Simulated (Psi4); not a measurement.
# SiH2Cl2 (dichlorosilane (DCS)): HSE06/6-311+G(d,p)

Aim: the vertical electron affinity of SiH2Cl2 (dichlorosilane (DCS)) at HSE06/6-311+G**, from 2 runs. Input form: a Python script.

The results are computed with Psi4 1.11.

2 further runs of the same task are left out: 2 set aside as unsound or not needed.

**Experimental background.**

From NIST CCCBDB, for the gas: dipole moment 1.13 D.

The runs below are set against these values where they give the same quantity.

### Step 1. Starting point

The species is SiH2Cl2 (5 atoms), meant as a singlet with charge 0. SMILES: `Cl[SiH2]Cl`. Geometry: relaxed at PBE0-D4/def2-TZVP.

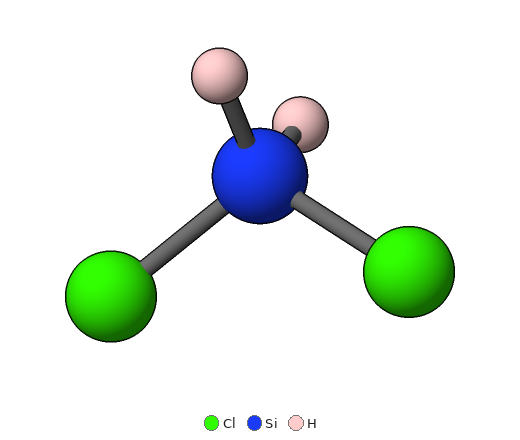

The structure, seen from a chosen angle (chlorine green, silicon blue, hydrogen pink).

### Step 2. Energy and gradient at HSE06/6-311+G(d,p)

Input file cl2h2si.xyz:

```xyz
5
Cl2H2Si
Cl    -1.036100    -0.393400     1.609300
Si     0.136800    -0.071700    -0.028900
Cl    -0.799200     1.196800    -1.324000
H      0.352000    -1.362200    -0.711200
H      1.396500     0.556600     0.413400
```

Input file job.py:

```python
import psi4

psi4.set_memory(1600000000)
psi4.set_num_threads(1)
psi4.set_output_file('psi4.out', False)

with open('cl2h2si.xyz') as f:
    atoms = ''.join(f.readlines()[2:])
mol = psi4.geometry('0 1\n' + atoms + 'symmetry c1')

psi4.set_options({
    'reference': 'rks',
    'puream': True,
    'e_convergence': 1e-09,
    'd_convergence': 1e-08,
    'scf_type': 'pk',
    'dft_radial_points': 99,
    'dft_spherical_points': 590,
})

E, wfn = psi4.gradient("hse06/6-311+G**", return_wfn=True)
psi4.oeprop(wfn, "WIBERG_LOWDIN_INDICES", "MAYER_INDICES", "MULLIKEN_CHARGES")
print('gradient / Eh bohr^-1')
print(E.np.round(6))
print(f'energy = {wfn.energy():.10f} Eh')
for k, v in sorted(psi4.core.scalar_variables().items()):
    print(f'{k:45s} {v:18.10f}')
```

Run with:

```
python job.py
```

psi4.out:

```text
[...]
  Running in c1 symmetry.
[...]
  Nuclear repulsion =  191.963420987880852
[...]
  Multiplicity = 1
[...]
  Nalpha       = 25
  Nbeta        = 25
[...]
    Number of basis functions: 102
[...]
   @RKS iter   1: -1210.78645582003787   -8.37730e-02   3.88310e-03 ADIIS/DIIS
[...]
   @RKS iter   9: -1210.83729593086036   -3.11502e-11   8.75437e-09 DIIS
[...]
  @RKS Final Energy: -1210.83729593086036
   => Energetics <=
    Nuclear Repulsion Energy =            191.9634209878808520
    One-Electron Energy =               -2055.4322814031111193
    Two-Electron Energy =                 712.1856823444807105
    DFT Exchange-Correlation Energy =     -59.5541178601108072
    Empirical Dispersion Energy =           0.0000000000000000
    VV10 Nonlocal Energy =                  0.0000000000000000
    Total Energy =                      -1210.8372959308603640
[...]
 Multipole Moments:
 ------------------------------------------------------------------------------------
     Multipole            Electronic (a.u.)      Nuclear  (a.u.)        Total (a.u.)
 ------------------------------------------------------------------------------------
 L = 1.  Multiply by 2.5417464519 to convert [e a0] to [Debye]
 Dipole X            :         -2.7976558            3.3608640            0.5632081
 Dipole Y            :          1.2561271           -1.5089095           -0.2527824
 Dipole Z            :          0.4551178           -0.5468273           -0.0917095
 Magnitude           :                                                    0.6241098
[...]
  -Total Gradient:
     Atom            X                  Y                   Z
    ------   -----------------  -----------------  -----------------
       1        0.002271774827     0.000862155472    -0.003582809093
       2       -0.004178628792     0.001890703164     0.000661842592
       3        0.001765447088    -0.002692031327     0.002950532703
       4        0.000346640211     0.000486720195     0.000287410138
       5       -0.000212627999    -0.000544222461    -0.000315782472
[...]
  Mulliken Charges: (a.u.)
   Center  Symbol    Alpha    Beta     Spin     Total
       1    CL     8.56423  8.56423  0.00000 -0.12846
       2    SI     6.81099  6.81099  0.00000  0.37801
       3    CL     8.56421  8.56421  0.00000 -0.12841
       4     H     0.53029  0.53029  0.00000 -0.06057
       5     H     0.53029  0.53029  0.00000 -0.06057
   Total alpha = 25.00000, Total beta = 25.00000, Total charge =  0.00000
  Mayer Bond Indices:
[...]
```

The script printed:

```text
gradient / Eh bohr^-1
[[ 0.002272  0.000862 -0.003583]
 [-0.004179  0.001891  0.000662]
 [ 0.001765 -0.002692  0.002951]
 [ 0.000347  0.000487  0.000287]
 [-0.000213 -0.000544 -0.000316]]
energy = -1210.8372959309 Eh
CURRENT ENERGY                                  -1210.8372959309
CURRENT REFERENCE ENERGY                        -1210.8372959309
DD SOLVATION ENERGY                                 0.0000000000
DFT FUNCTIONAL TOTAL ENERGY                     -1210.8372959309
DFT TOTAL ENERGY                                -1210.8372959309
DFT VV10 ENERGY                                     0.0000000000
DFT XC ENERGY                                     -59.5541178601
GRID ELECTRONS ALPHA                               24.9999995764
GRID ELECTRONS BETA                                24.9999995764
GRID ELECTRONS TOTAL                               49.9999991527
NUCLEAR REPULSION ENERGY                          191.9634209879
ONE-ELECTRON ENERGY                             -2055.4322814031
PCM POLARIZATION ENERGY                             0.0000000000
PE ENERGY                                           0.0000000000
SCF ITERATION ENERGY                            -1210.8372959309
SCF ITERATIONS                                      9.0000000000
SCF TOTAL ENERGY                                -1210.8372959309
TWO-ELECTRON ENERGY                               712.1856823445
XC GRID RADIAL POINTS                              99.0000000000
XC GRID SPHERICAL POINTS                          590.0000000000
XC GRID TOTAL POINTS                           281763.0000000000
```

Wall time 35 s (1 thread of Intel Xeon Platinum 8375C at 2.90GHz (Ice Lake), shared host); peak memory 0.82 GiB.

### Step 3. The doublet anion: the energy at UHSE06/6-311+G(d,p)

Input file cl2h2si.py:

```python
import psi4

psi4.set_memory('1600 MB')
psi4.set_num_threads(1)
psi4.core.set_output_file('cl2h2si.out', False)

mol = psi4.geometry("""
-1 2
Cl    -1.036100    -0.393400     1.609300
Si     0.136800    -0.071700    -0.028900
Cl    -0.799200     1.196800    -1.324000
H      0.352000    -1.362200    -0.711200
H      1.396500     0.556600     0.413400
symmetry c1
no_reorient
no_com
""")

psi4.set_options({
    'basis': '6-311+G**',
    'reference': 'uks',
    'puream': True,
    'e_convergence': 1e-09,
    'd_convergence': 1e-08,
    'scf_type': 'pk',
    'dft_radial_points': 99,
    'dft_spherical_points': 590,
    'maxiter': 200,
})

E, wfn = psi4.energy('hse06', return_wfn=True)
psi4.oeprop(wfn, 'LOWDIN_CHARGES', 'DIPOLE', 'MULLIKEN_CHARGES', title='HSE06')
print(f'total energy {E:.8f} hartree = {E * 27.211386:.5f} eV')
```

Run with:

```
python cl2h2si.py
```

cl2h2si.out, shortened:

```text
[...]
  Running in c1 symmetry.
[...]
  Nuclear repulsion =  191.963420987880852
[...]
  Multiplicity = 2
[...]
  Nalpha       = 26
  Nbeta        = 25
[...]
    Number of basis functions: 102
[...]
   @UKS iter   1: -1210.63015044301778    7.25322e-02   5.41421e-03 ADIIS/DIIS
[...]
   @UKS iter  24: -1210.80491638389026    6.82121e-12   1.92527e-09 DIIS
[...]
   @S^2 Observed:                7.507421167E-01
[...]
  @UKS Final Energy: -1210.80491638389026
   => Energetics <=
    Nuclear Repulsion Energy =            191.9634209878808520
    One-Electron Energy =               -2063.7163021923774977
    Two-Electron Energy =                 720.6339093005565246
    DFT Exchange-Correlation Energy =     -59.6859444799502796
    Empirical Dispersion Energy =           0.0000000000000000
    VV10 Nonlocal Energy =                  0.0000000000000000
    Total Energy =                      -1210.8049163838902587
[...]
 Multipole Moments:
 ------------------------------------------------------------------------------------
     Multipole            Electronic (a.u.)      Nuclear  (a.u.)        Total (a.u.)
 ------------------------------------------------------------------------------------
 L = 1.  Multiply by 2.5417464519 to convert [e a0] to [Debye]
 Dipole X            :         51.5351250          -52.0362545           -0.5011295
 Dipole Y            :        -22.1449401           22.3902310            0.2452910
 Dipole Z            :         -7.7454104            7.8380171            0.0926067
 Magnitude           :                                                    0.5655744
[...]
  Mulliken Charges: (a.u.)
   Center  Symbol    Alpha    Beta     Spin     Total
       1    CL     8.35377  8.59478 -0.24101  0.05145
       2    SI     8.25511  6.73712  1.51799 -0.99223
       3    CL     8.36468  8.59550 -0.23082  0.03981
       4     H     0.51321  0.53630 -0.02309 -0.04951
       5     H     0.51322  0.53630 -0.02308 -0.04952
   Total alpha = 26.00000, Total beta = 25.00000, Total charge = -1.00000
  Lowdin Charges: (a.u.)
   Center  Symbol    Alpha    Beta     Spin     Total
       1    CL     8.69398  8.59958  0.09440 -0.29356
[...]
```

The script printed:

```text
total energy -1210.80491638 hartree = -32947.67995 eV
```

Wall time 80 s (1 thread of Intel Xeon Platinum 8375C at 2.90GHz (Ice Lake), shared host); peak memory 0.82 GiB.

### Step 4. Summary of results

At HSE06/6-311+G**:

| quantity | value |
| --- | --- |
| singlet SiH2Cl2: total energy | -1210.83730 Eh |
| singlet SiH2Cl2: dipole moment | 1.59 D |
| singlet SiH2Cl2: HOMO energy | -8.80 eV |
| singlet SiH2Cl2: LUMO energy | -0.73 eV |
| singlet SiH2Cl2: HOMO–LUMO gap | 8.07 eV |
| singlet SiH2Cl2: largest force on an atom | 0.238 eV/Å |
| doublet anion: total energy | -1210.80492 Eh |
| doublet anion: HOMO energy (highest over α and β) | 2.42 eV |
| doublet anion: LUMO energy (lowest over α and β) | 2.80 eV |
| doublet anion: ⟨S²⟩ | 0.751 |
| vertical electron affinity (to the doublet anion) | -0.881 eV |

What this shows: The anion lies 0.88 eV (20.3 kcal/mol) above the neutral: the electron isn't bound at this level, and such a value depends on the basis. At HSE06/6-311+G**: The measured dipole moment is 1.13 D (NIST CCCBDB); the computed value is 0.46 D (40 %) too high. The HOMO (doublet anion) lies at positive energy, 2.42 eV; only total energies tell whether the electron is bound.
